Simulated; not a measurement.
## GaAs (F-43m): pressure against volume, fitted and tested on a withheld row

System: GaAs (F-43m), 1 Ga and 1 As in the cell. From the study “GaAs (F-43m): zone-centre modes under pressure”.

Method: DFT LDA, scalar-relativistic, plane waves, PAW; PAW set soft_1. Settings shared by all rows: cutoff 420 eV, 12×12×12 k-mesh. The PAW files were made for PBE; the program adapts parts of them to the functional of the run, but their partial waves stay those of PBE, an approximation that was not tested in this session. Only the zone centre was solved, so an instability at another wavevector cannot show here.

Each row is one cell with its response, relaxed at fixed volume as far as symmetry leaves anything free; energies are extrapolated to zero smearing, and E0 is that at rest; shape and atoms are relaxed in each cell where symmetry leaves them free.

Results; the value marked ? is withheld:

```csv
volume (Å³/atom),pressure (GPa)
19.79,?
20.23,7.51
20.669,5.31
21.109,3.34
21.549,1.58
21.769,0.77
21.989,0.00
22.429,-1.40
22.868,-2.66
23.308,-3.77
```

**Question.** What pressure should the row at volume = 19.79 Å³/atom hold? Fit a suitable law to the other rows.

**Law.** The bulk modulus is B = −dP/d ln V, and it changes with volume, so the pressure is fitted as a parabola in u = ln(V/21.769). In symbols, P = c0 + c1 u + c2 u², with pressure in GPa.

**Fit.** Least squares on 9 rows gives c0 = 0.76697, c1 = -78.5397 and c2 = 180.181.

```csv
volume (Å³/atom),u,computed,fit,computed − fit
20.23,-0.07332,7.51,7.494,0.016
20.669,-0.051852,5.31,5.324,-0.014
21.109,-0.030787,3.34,3.356,-0.016
21.549,-0.010158,1.58,1.583,-0.003
21.769,0,0.77,0.767,0.003
21.989,0.010055,0.00,-0.005,0.005
22.429,0.029868,-1.40,-1.418,0.018
22.868,0.049252,-2.66,-2.664,0.004
23.308,0.06831,-3.77,-3.757,-0.013
```

At V = 21.769, where u = 0, the slope gives B = −dP/d ln V = 78.5 GPa. The fit crosses zero pressure at u = 0.00999, V = 21.99 Å³/atom.

**Prediction.** At volume = 19.79 Å³/atom, u = -0.09531, so the law predicts 9.889 GPa. The computed value is 9.98 GPa, 0.091 above the prediction (0.9 % of it). The row lies beyond the fitted rows, so this is an extrapolation. The miss is 7.7 times the rms residual of the fit, 0.012.

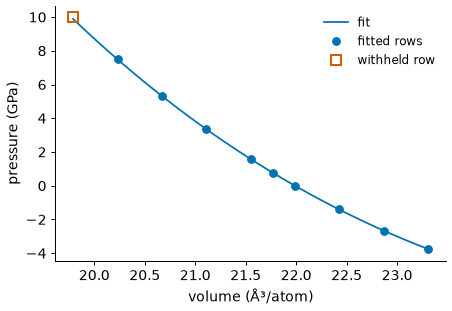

The rows, the fitted law and the withheld row.

Measured cost of this study's runs, whether or not they are used above (LDA, GaAs, 2 atoms, k-mesh 12×12×12, cutoff 420 eV), all on 4 threads of Arm Neoverse V1, shared host:

| run | runs | wall time |
| --- | --- | --- |
| cell relaxation | 2 | 5.9 to 7.7 s each |
| DFPT phonons and Raman tensors | 1 | 6.2 min |
| SCF | 9 | 1.8 to 2.3 s each |
| DFPT phonons | 9 | 15 to 63 s each |

[Logs are printed without paths, hosts, clocks, repeated set-up lines and the standing remarks that a program may print on its own settings, such as how far it seeks lower states.]

[Hosts, paths, dates, database ids (printed as entryN), source tags and the programs' standing remarks are cut or masked in the printed files.]
